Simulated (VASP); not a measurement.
# How strain moves the gap of CdCu2SnS4, part 4 of 4

How do the gap and the pressure of CdCu2SnS4 answer to a change of volume or shape? All runs use LDA. Left out of this account: 1 further run (fields: a reference on another mesh). The start is a computed cell from the Materials Project.

VASP 6.6.1; LDA, no spin polarisation; plane waves and PAW (Cd, Cu, Sn_d, S).

Still holding for the runs below: This run has no spin polarisation, although Cu can carry a moment. Spin-orbit coupling is off here; with elements this heavy it splits and shifts levels by tenths of an eV or more.

So far. Step 5 (Bands, sheared, principal strains -1.6, +0.5, +1.2 %): At the points sampled the bands stay 0.02 eV apart, which the smearing bridges, so the run fills both edges in part. The path differs from that of the listed cell and a band edge lies off the zone's corner points, so the two gaps may rest on unlike samples. The pressure is -5.25 GPa, and the symmetry operations fall from 8 to 1.

### Step 7. Bands, volume times 0.92

The cell is scaled evenly once more. A prediction first. A parabola through the 4 pressures of evenly scaled cells so far, P = -5.24 -57.8 t +137 t² GPa with t = ln(V/V₁) and V₁ the volume at scale 1, gives 0.53 GPa at t = -0.0834.

Input file INCAR:

```
SYSTEM = CdCu2SnS4
PREC = Accurate
ENCUT = 400
EDIFF = 1E-06
NELM = 100
ISMEAR = -1
SIGMA = 0.05
LREAL = .FALSE.
ALGO = Normal
GGA = CA
NBANDS = 56
LASPH = .TRUE.
LORBIT = 11
LWAVE = .FALSE.
LCHARG = .FALSE.
KPAR = 8
```

Input file POSCAR:

```
CdCu2SnS4
1.0
   -2.7321517915      2.7321517915      5.3427863899
    2.7321517915     -2.7321517915      5.3427863899
    2.7321517915      2.7321517915     -5.3427863899
Cd Cu Sn S
1 2 1 4
Direct
    0.0000000000      0.0000000000      0.0000000000
    0.7500000000      0.2500000000      0.5000000000
    0.2500000000      0.7500000000      0.5000000000
    0.5000000000      0.5000000000      0.0000000000
    0.3986060000      0.8818200000      0.0000000000
    0.8818200000      0.3986060000      0.0000000000
    0.6013940000      0.6013940000      0.4832140000
    0.1181800000      0.1181800000      0.5167860000
```

Input file KPOINTS:

```
Automatic mesh
0
Gamma
8 8 8
0 0 0
```

Input file KPOINTS_OPT:

```
Line mode
12
Line-mode
Reciprocal
  0.00000000   0.00000000   0.00000000 GAMMA
  0.50000000  -0.50000000   0.00000000 X

  0.50000000  -0.50000000   0.00000000 X
  0.50000000  -0.50000000   0.13075070 Y

  0.50000000  -0.50000000   0.13075070 Y
  0.31537535  -0.31537535   0.31537535 S

  0.31537535  -0.31537535   0.31537535 S
  0.00000000   0.00000000   0.00000000 GAMMA

  0.00000000   0.00000000   0.00000000 GAMMA
  0.50000000   0.50000000  -0.50000000 Z

  0.50000000   0.50000000  -0.50000000 Z
  0.68462465   0.31537535  -0.31537535 S1

  0.68462465   0.31537535  -0.31537535 S1
  0.50000000   0.00000000   0.00000000 N

  0.50000000   0.00000000   0.00000000 N
  0.75000000  -0.25000000  -0.25000000 P

  0.75000000  -0.25000000  -0.25000000 P
  0.86924930   0.13075070  -0.50000000 Y1

  0.86924930   0.13075070  -0.50000000 Y1
  0.50000000   0.50000000  -0.50000000 Z

  0.50000000  -0.50000000   0.00000000 X
  0.75000000  -0.25000000  -0.25000000 P
```

The projector-augmented-wave data sets are Cd, Cu, Sn_d and S (LDA family, release 64).

The run is started by

```sh
> mpirun -np 8 vasp_std
```

Output:

```text
[... set-up lines as in an earlier step ...]
 entering main loop
       N       E                     dE             d eps       ncg     rms          rms(c)
DAV:   1     0.694631105509E+03    0.69463E+03   -0.26086E+04  7136   0.134E+03
DAV:   2     0.756387603638E+02   -0.61899E+03   -0.57660E+03  6752   0.411E+02
DAV:   3    -0.329880952563E+02   -0.10863E+03   -0.10395E+03  7880   0.155E+02
DAV:   4    -0.400605038928E+02   -0.70724E+01   -0.70146E+01  8480   0.433E+01
DAV:   5    -0.404040800198E+02   -0.34358E+00   -0.34342E+00  9824   0.985E+00    0.190E+01
DAV:   6    -0.397213736635E+02    0.68271E+00   -0.25889E+01  9488   0.787E+01    0.132E+01
DAV:   7    -0.376198206276E+02    0.21016E+01   -0.91103E+00  9128   0.690E+01    0.894E+00
DAV:   8    -0.376955092852E+02   -0.75689E-01   -0.14603E+00 10512   0.108E+01    0.343E+00
DAV:   9    -0.376221693788E+02    0.73340E-01   -0.63530E-01  9360   0.140E+01    0.860E-01
DAV:  10    -0.376092730324E+02    0.12896E-01   -0.63129E-02  9216   0.507E+00    0.188E-01
DAV:  11    -0.376102789540E+02   -0.10059E-02   -0.10462E-02 10456   0.623E-01    0.167E-01
DAV:  12    -0.376101396557E+02    0.13930E-03   -0.82373E-04 10432   0.422E-01    0.672E-02
DAV:  13    -0.376101447362E+02   -0.50805E-05   -0.95033E-05  7928   0.513E-02    0.228E-02
DAV:  14    -0.376101454992E+02   -0.76299E-06   -0.49248E-06  9320   0.128E-02
   1 F= -.37610145E+02 E0= -.37609786E+02  d E =-.718101E-03
 Start KPOINTS_OPT (optional k-point list driver)
k-point batch [1-59\132]
       N       E                     dE             ncg
DAV:   1     0.310886546795E+05   -0.31132E+05     7128
DAV:   2    -0.488905659739E+04   -0.35978E+05     6696
DAV:   3    -0.112643417620E+05   -0.63753E+04     7816
DAV:   4    -0.116733554333E+05   -0.40901E+03     8272
DAV:   5    -0.116914805037E+05   -0.18125E+02     9392
DAV:   6    -0.116921757415E+05   -0.69524E+00     9560
DAV:   7    -0.116921877242E+05   -0.11983E-01     9832
DAV:   8    -0.116921880880E+05   -0.36380E-03     9568
DAV:   9    -0.116921880943E+05   -0.63173E-05     6400
DAV:  10    -0.116921880953E+05   -0.10085E-05     5344
DAV:  11    -0.116921880958E+05   -0.48520E-06     4720
[...]
k-point batch [119-132\132]
       N       E                     dE             ncg
DAV:   1     0.742079718349E+05   -0.15362E+05     1736
DAV:   2     0.657190715929E+05   -0.84889E+04     1624
DAV:   3     0.641880891678E+05   -0.15310E+04     1832
DAV:   4     0.640893608997E+05   -0.98728E+02     1952
DAV:   5     0.640850032290E+05   -0.43577E+01     2304
DAV:   6     0.640848860131E+05   -0.11722E+00     2184
DAV:   7     0.640848832259E+05   -0.27872E-02     2384
DAV:   8     0.640848831626E+05   -0.63296E-04     2176
DAV:   9     0.640848831610E+05   -0.15887E-05     1624
DAV:  10     0.640848831608E+05   -0.24465E-06     1264
```

Elapsed: 2.2 min, on 8 MPI ranks of AMD EPYC 9R45, shared host; peak memory 5.2 GiB; 17 min of CPU time.

OUTCAR, selected parts (step 7):

```text
   ENCUT  =  400.0 eV  29.40 Ry    5.42 a.u.  10.75 10.75 10.75*2*pi/ulx,y,z

   NELECT =      72.0000    total number of electrons

 E-fermi :   5.1478

 k-point     1 :       0.0000    0.0000    0.0000
  band No.  band energies     occupation
    ...
     33       3.2567      2.00000
     34       4.9937      1.91216
     35       4.9937      1.91216
     36       5.0310      1.82343
     37       5.1314      1.16193
     38       6.9488      0.00000
     39       8.2847      0.00000
     40       8.4729      0.00000
     41       8.6926      0.00000
     42       8.6926      0.00000
    ...

  Total        0.5587956      0.5587956      0.8971027      0.0000000      0.0000000      0.0000000
  in kB        5.6121088      5.6121088      9.0098030      0.0000000      0.0000000      0.0000000
  external PRESSURE =       6.7446736 kB  Pullay stress =       0.0000000 kB

 POSITION                                       TOTAL-FORCE (eV/Angst)
 -----------------------------------------------------------------------------------
      0.00000      0.00000      0.00000        -0.000000      0.000000     -0.000000
     -0.00000      2.73215      2.67139        -0.000000      0.000000     -0.000000
      2.73215     -0.00000      2.67139         0.000000      0.000000     -0.000000
      0.00000      0.00000      5.34279        -0.000000      0.000000     -0.000000
      1.32021     -1.32021      6.84104         0.173848     -0.173848      0.265414
     -1.32021      1.32021      6.84104        -0.173848      0.173848      0.265414
      1.32021      1.32021      3.84453         0.173848      0.173848     -0.265414
      1.41194      1.41194     -1.49826        -0.173848     -0.173848     -0.265414
 -----------------------------------------------------------------------------------
    total drift:                               -0.000006     -0.000006     -0.000007

  FREE ENERGIE OF THE ION-ELECTRON SYSTEM (eV)
  ---------------------------------------------------
  free  energy   TOTEN  =       -37.6101454992 eV

  energy  without entropy=      -37.6094273985  energy(sigma->0) =      -37.60978645

[... 3 parts as in an earlier step ...]

[... 13 further parts left out ...]
```

Numbers from this step:

```yaml
scf_cycles: 14
free_energy_toten: -37.61 eV
energy_at_zero_smearing: -37.61 eV
fermi_energy: 5.148 eV
pressure: 0.6745 GPa
metallic: no
least_gap_on_mesh_and_path: 0.1004 eV
least_direct_gap_on_mesh_and_path: 0.1004 eV
valence_top_at_k: 0, 0, 0
conduction_bottom_at_k: 0, 0, 0
least_direct_gap_at_k: 0, 0, 0
```

The electronic bands at the labelled points (eV, zero at the valence-band top; v1 is the highest filled band, c1 the lowest empty one):

| point | v4 | v3 | v2 | v1 | c1 | c2 | c3 | c4 |
| --- | --- | --- | --- | --- | --- | --- | --- | --- |
| Γ | -1.77 | -0.04 | -0.04 | 0.00 | 0.10 | 1.92 | 3.25 | 3.44 |
| X | -1.34 | -0.66 | -0.56 | -0.42 | 0.79 | 2.50 | 2.63 | 4.01 |
| Y | -1.36 | -0.97 | -0.63 | -0.58 | 1.10 | 2.69 | 2.89 | 3.72 |
| S | -1.46 | -1.41 | -0.87 | -0.64 | 1.74 | 2.23 | 3.14 | 3.21 |
| Γ | -1.77 | -0.04 | -0.04 | 0.00 | 0.10 | 1.92 | 3.25 | 3.44 |
| Z | -1.48 | -1.35 | -0.73 | -0.73 | 1.65 | 1.92 | 1.92 | 2.36 |
| S1 | -1.46 | -1.41 | -0.87 | -0.64 | 1.74 | 2.23 | 3.14 | 3.21 |
| N | -1.41 | -1.22 | -0.90 | -0.83 | 1.73 | 2.87 | 3.35 | 3.68 |
| P | -0.96 | -0.96 | -0.65 | -0.57 | 1.17 | 2.20 | 3.33 | 3.33 |
| Y1 | -1.36 | -0.97 | -0.63 | -0.58 | 1.10 | 2.69 | 2.89 | 3.72 |
| Z | -1.48 | -1.35 | -0.73 | -0.73 | 1.65 | 1.92 | 1.92 | 2.36 |
| jump to X | -1.34 | -0.66 | -0.56 | -0.42 | 0.79 | 2.50 | 2.63 | 4.01 |
| P | -0.96 | -0.96 | -0.65 | -0.57 | 1.17 | 2.20 | 3.33 | 3.33 |

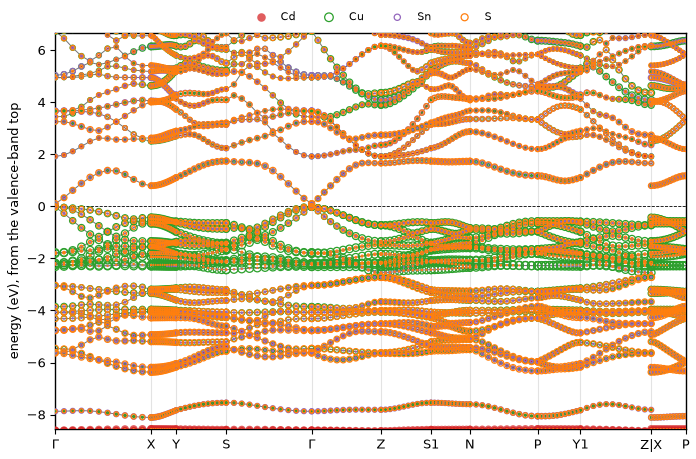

Electronic bands along the path; dots are coloured as in the legend, and their area grows with the weight.

Force by atom:

| atom | x (eV/Å) | y (eV/Å) | z (eV/Å) | size |
| --- | --- | --- | --- | --- |
| Cd1 | 0.000 | 0.000 | 0.000 | 0.000 |
| Cu2 | 0.000 | 0.000 | 0.000 | 0.000 |
| Cu3 | 0.000 | 0.000 | 0.000 | 0.000 |
| Sn4 | 0.000 | 0.000 | 0.000 | 0.000 |
| S5 | 0.174 | -0.174 | 0.265 | 0.362 |
| S6 | -0.174 | 0.174 | 0.265 | 0.362 |
| S7 | 0.174 | 0.174 | -0.265 | 0.362 |
| S8 | -0.174 | -0.174 | -0.265 | 0.362 |

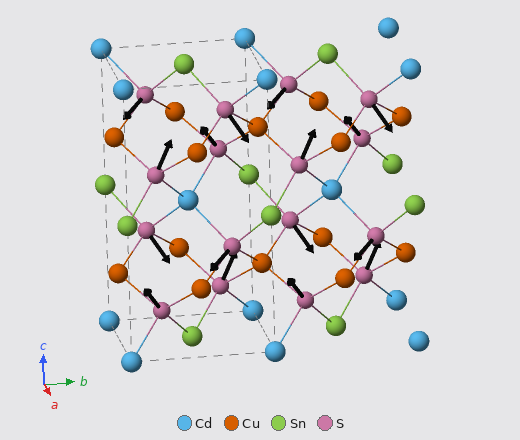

Force as arrows, the longest 0.362 eV/Å. Bonds to atoms that aren't drawn are left out. 1×2×1 conventional cells are drawn. Some periodic images of atoms are drawn too.

The gap is 0.10 eV, direct at Γ. The pressure is 0.67 GPa. The parabola predicted 0.53 GPa, -0.15 GPa off.

### Step 8. Bands, atoms displaced by up to 0.03 Å

The atoms are moved off their sites at random, as a crude picture of disorder.

INCAR is that of step 7.

Input file POSCAR:

```
CdCu2SnS4
1.0
   -2.8091540000      2.8091540000      5.4933660000
    2.8091540000     -2.8091540000      5.4933660000
    2.8091540000      2.8091540000     -5.4933660000
Cd Cu Sn S
1 2 1 4
Direct
    0.0008750000      0.0002230000      0.0033440000
    0.7517700000      0.2518180000      0.5002970000
    0.2528790000      0.7493970000      0.5034070000
    0.4970690000      0.4981060000     -0.0041130000
    0.4020240000      0.8801740000      0.0020570000
    0.8799200000      0.3934270000     -0.0042130000
    0.6043250000      0.6011530000      0.4858750000
    0.1200000000      0.1212310000      0.5213120000
```

KPOINTS is that of step 7.

Input file KPOINTS_OPT:

```
Line mode
12
Line-mode
Reciprocal
  0.00000000   0.00000000   0.00000000 GAMMA
  0.00000000   0.00000000   0.50000000 X

  0.00000000   0.00000000   0.50000000 X
 -0.13075070   0.13075070   0.50000000 Y

 -0.13075070   0.13075070   0.50000000 Y
 -0.31537535   0.31537535   0.31537535 S

 -0.31537535   0.31537535   0.31537535 S
  0.00000000   0.00000000   0.00000000 GAMMA

  0.00000000   0.00000000   0.00000000 GAMMA
  0.50000000   0.50000000  -0.50000000 Z

  0.50000000   0.50000000  -0.50000000 Z
  0.31537535   0.68462465  -0.31537535 S1

  0.31537535   0.68462465  -0.31537535 S1
  0.00000000   0.50000000   0.00000000 N

  0.00000000   0.50000000   0.00000000 N
  0.25000000   0.25000000   0.25000000 P

  0.25000000   0.25000000   0.25000000 P
  0.50000000   0.50000000  -0.13075070 Y1

  0.50000000   0.50000000  -0.13075070 Y1
  0.50000000   0.50000000  -0.50000000 Z

  0.00000000   0.00000000   0.50000000 X
  0.25000000   0.25000000   0.25000000 P
```

The run is started by

```sh
> mpirun -np 8 vasp_std
```

Output:

```text
[... set-up lines as in an earlier step ...]
 entering main loop
       N       E                     dE             d eps       ncg     rms          rms(c)
DAV:   1     0.680065504268E+03    0.68007E+03   -0.26044E+04 31144   0.129E+03
DAV:   2     0.719519254615E+02   -0.60811E+03   -0.56725E+03 29600   0.397E+02
DAV:   3    -0.328044935781E+02   -0.10476E+03   -0.10027E+03 34880   0.151E+02
DAV:   4    -0.396838359416E+02   -0.68793E+01   -0.68124E+01 37384   0.420E+01
DAV:   5    -0.400220520697E+02   -0.33822E+00   -0.33800E+00 42600   0.970E+00    0.174E+01
DAV:   6    -0.397137256986E+02    0.30833E+00   -0.27214E+01 41808   0.757E+01    0.125E+01
DAV:   7    -0.374098118120E+02    0.23039E+01   -0.89387E+00 40064   0.668E+01    0.785E+00
DAV:   8    -0.374923388295E+02   -0.82527E-01   -0.17700E+00 46424   0.137E+01    0.347E+00
DAV:   9    -0.374210238930E+02    0.71315E-01   -0.82199E-01 41440   0.147E+01    0.104E+00
DAV:  10    -0.374006840453E+02    0.20340E-01   -0.78308E-02 41368   0.558E+00    0.237E-01
DAV:  11    -0.374013764234E+02   -0.69238E-03   -0.15337E-02 45752   0.166E+00    0.229E-01
DAV:  12    -0.374013860450E+02   -0.96216E-05   -0.14484E-03 46168   0.529E-01    0.903E-02
DAV:  13    -0.374013739865E+02    0.12059E-04   -0.15875E-04 43064   0.105E-01    0.436E-02
DAV:  14    -0.374013623798E+02    0.11607E-04   -0.35158E-05 42992   0.932E-02    0.147E-02
DAV:  15    -0.374013632444E+02   -0.86461E-06   -0.12501E-05 41272   0.280E-02    0.411E-03
DAV:  16    -0.374013632453E+02   -0.90131E-09   -0.29673E-07 20720   0.442E-03
   1 F= -.37401363E+02 E0= -.37400868E+02  d E =-.990194E-03
 Start KPOINTS_OPT (optional k-point list driver)
k-point batch [1-132\132]
       N       E                     dE             ncg
DAV:   1     0.841246663541E+05   -0.10185E+06    15816
DAV:   2     0.478736902095E+04   -0.79337E+05    15000
DAV:   3    -0.899430727156E+04   -0.13782E+05    17640
DAV:   4    -0.989261578118E+04   -0.89831E+03    18456
DAV:   5    -0.993364751613E+04   -0.41032E+02    21376
DAV:   6    -0.993497536609E+04   -0.13278E+01    21184
DAV:   7    -0.993500204799E+04   -0.26682E-01    22136
DAV:   8    -0.993500281240E+04   -0.76441E-03    21000
DAV:   9    -0.993500282675E+04   -0.14353E-04    14696
DAV:  10    -0.993500282914E+04   -0.23955E-05    11776
DAV:  11    -0.993500283034E+04   -0.11955E-05    10600
DAV:  12    -0.993500283103E+04   -0.69475E-06    10544
```

Run time: 5 min. Hardware: 8 MPI ranks; peak memory 17 GiB.

Parts of OUTCAR (step 8):

```text
   NELECT =      72.0000    total number of electrons

 E-fermi :   4.2140

 k-point     1 :       0.0000    0.0000    0.0000
  band No.  band energies     occupation
    ...
     33       2.5950      2.00000
     34       3.9710      1.98463
     35       4.0809      1.86958
     36       4.0854      1.85799
     37       4.0987      1.81879
     38       6.1348      0.00000
     39       7.0691      0.00000
     40       7.4743      0.00000
     41       7.6796      0.00000
     42       7.6846      0.00000
    ...

  Total       -5.7533114     -5.7424360     -5.3871066      0.0206271      0.0167298      0.3137016
  in kB      -53.1592490    -53.0587636    -49.7756030      0.1905897      0.1545792      2.8985293
  external PRESSURE =     -51.9978719 kB  Pullay stress =       0.0000000 kB

 POSITION                                       TOTAL-FORCE (eV/Angst)
 -----------------------------------------------------------------------------------
      0.00756      0.01123     -0.01234        -0.060889      0.014178      0.049991
      0.00097      2.80985      2.76476         0.006165      0.005877     -0.056485
      2.80894      0.01935      2.74047        -0.036696     -0.047032     -0.009496
      2.80051      2.79469     -0.00391         0.102749      0.314562      0.046408
      1.34898     -1.33742      7.03228         0.176953     -0.206993      0.124546
      1.43069      4.16395      1.52474         0.055258      0.109392      0.157285
      1.35599      1.37381      3.95304         0.036699     -0.054092     -0.049134
      1.46790      1.46099     -1.53859        -0.280237     -0.135893     -0.263115
 -----------------------------------------------------------------------------------
    total drift:                               -0.000036     -0.000101     -0.000681

  FREE ENERGIE OF THE ION-ELECTRON SYSTEM (eV)
  ---------------------------------------------------
  free  energy   TOTEN  =       -37.4013632453 eV

  energy  without entropy=      -37.4003730515  energy(sigma->0) =      -37.40086815

[... 6 parts as in an earlier step ...]

[... 11 further parts left out ...]
```

Numbers from this step:

* SCF cycles: 16
* irreducible k-points: 260
* symmetry operations: 1
* free energy (TOTEN): -37.40 eV
* energy at zero smearing: -37.40 eV
* Fermi energy: 4.214 eV
* pressure: -5.200 GPa
* metallic: yes

Electronic bands along the path, in eV, zero at the Fermi level; # counts the bands kept:

| point | #24 | #25 | #26 | #27 | #28 | #29 | #30 | #31 |
| --- | --- | --- | --- | --- | --- | --- | --- | --- |
| Γ | -1.62 | -0.24 | -0.13 | -0.13 | -0.12 | 1.92 | 2.86 | 3.26 |
| X | -1.24 | -0.63 | -0.54 | -0.46 | 0.48 | 2.25 | 2.31 | 3.81 |
| Y | -1.29 | -0.91 | -0.67 | -0.56 | 0.79 | 2.45 | 2.53 | 3.51 |
| S | -1.33 | -1.28 | -0.89 | -0.64 | 1.38 | 2.19 | 2.87 | 2.96 |
| Γ | -1.62 | -0.24 | -0.13 | -0.13 | -0.12 | 1.92 | 2.86 | 3.26 |
| Z | -1.36 | -1.31 | -0.70 | -0.69 | 1.37 | 1.87 | 1.90 | 2.26 |
| S1 | -1.33 | -1.28 | -0.89 | -0.64 | 1.38 | 2.19 | 2.87 | 2.96 |
| N | -1.32 | -1.14 | -0.86 | -0.82 | 1.34 | 2.62 | 3.13 | 3.37 |
| P | -0.93 | -0.91 | -0.62 | -0.55 | 0.82 | 1.90 | 3.06 | 3.08 |
| Y1 | -1.28 | -0.90 | -0.66 | -0.56 | 0.78 | 2.45 | 2.53 | 3.51 |
| Z | -1.36 | -1.31 | -0.70 | -0.69 | 1.37 | 1.87 | 1.90 | 2.26 |
| jump to X | -1.24 | -0.63 | -0.54 | -0.46 | 0.48 | 2.25 | 2.31 | 3.81 |
| P | -0.93 | -0.91 | -0.62 | -0.55 | 0.82 | 1.90 | 3.06 | 3.08 |

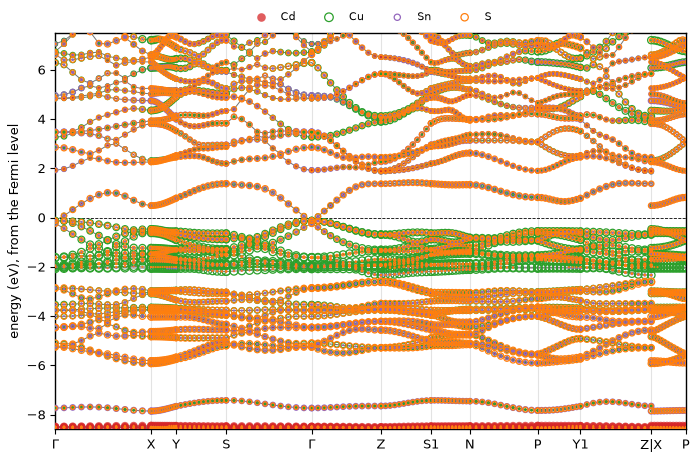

Electronic bands along the path; dots are coloured as in the legend, and their area grows with the weight.

Force by atom:

| atom | x (eV/Å) | y (eV/Å) | z (eV/Å) | size |
| --- | --- | --- | --- | --- |
| Cd1 | -0.061 | 0.014 | 0.050 | 0.080 |
| Cu2 | 0.006 | 0.006 | -0.056 | 0.057 |
| Cu3 | -0.037 | -0.047 | -0.009 | 0.060 |
| Sn4 | 0.103 | 0.315 | 0.046 | 0.334 |
| S5 | 0.177 | -0.207 | 0.125 | 0.299 |
| S6 | 0.055 | 0.109 | 0.157 | 0.199 |
| S7 | 0.037 | -0.054 | -0.049 | 0.082 |
| S8 | -0.280 | -0.136 | -0.263 | 0.408 |

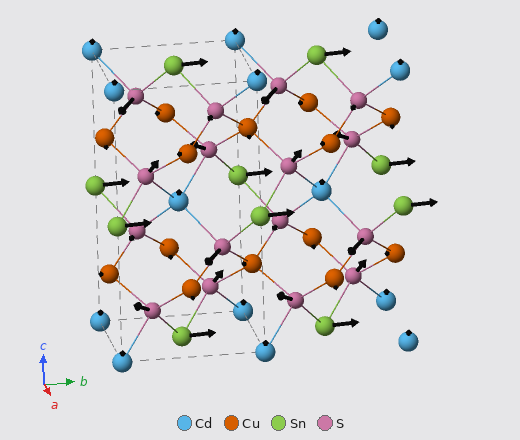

Force as arrows, the longest 0.408 eV/Å. Bonds to atoms that aren't drawn are left out. 1×2×1 conventional cells are drawn. Some periodic images of atoms are drawn too.

At the points sampled the bands stay 0.01 eV apart, which the smearing bridges, so the run fills both edges in part. The pressure is -5.20 GPa, and the symmetry operations fall from 8 to 1.

### Step 9. The runs together

| cell | mesh | pressure (GPa) | gap (eV) | direct gap (eV) |
| --- | --- | --- | --- | --- |
| cell as listed | 8×8×8 | -5.33 | 0.012, under the smearing | - |
| volume times 1.04 | 8×8×8 | -7.21 | none | - |
| volume times 1.08 | 8×8×8 | -8.91 | none | - |
| sheared, principal strains -1.6, +0.5, +1.2 % | 8×8×8 | -5.25 | 0.016, under the smearing | - |
| volume times 0.96 | 8×8×8 | -2.63 | 0.018, under the smearing | - |
| volume times 0.92 | 8×8×8 | 0.67 | 0.100 | 0.100 |
| atoms displaced by up to 0.03 Å | 8×8×8 | -5.20 | 0.013, under the smearing | - |

### Step 10. What came out

```json
{
  "gap, cell as listed": "0.012, under the smearing",
  "gap, volume times 1.04": "none",
  "gap, volume times 1.08": "none",
  "gap, sheared, principal strains -1.6, +0.5, +1.2 %": "0.016, under the smearing",
  "gap, volume times 0.96": "0.018, under the smearing",
  "gap, volume times 0.92": "0.100 eV",
  "gap, atoms displaced by up to 0.03 Å": "0.013, under the smearing",
  "bulk modulus at the listed volume, shape and positions held": "58.5 GPa"
}
```

**Reading.** A gap is open at volume times 0.92 and closed, or narrower than the smearing, at the other volumes. The slope of pressure against ln V at the listed volume gives a bulk modulus of 58.5 GPa at fixed shape and positions, an upper bound since the atoms bear forces (not that of equilibrium, since the cell bears -5.3 GPa there). The atoms were not relaxed in the changed cells. Spin-orbit coupling is left out, and with elements this heavy it would split and shift bands near the edges, and it can change the kind of a small gap. Magnetism was not tested.

[Lines on the potential files, build, host, timing and source positions are cut from VASP's logs without a mark.]

[Logs are printed without paths, hosts, clocks, repeated set-up lines and the standing remarks that a program may print on its own settings, such as how far it seeks lower states.]

[Hosts, paths, dates, database ids (printed as entryN), source tags and the programs' standing remarks are cut or masked in the printed files.]

[A measured line is paired with the nearest computed mode of its activity, which favours agreement.]

[In band tables of VASP the shares of atoms and orbitals are scaled to a sum of 1 inside the atoms' spheres.]
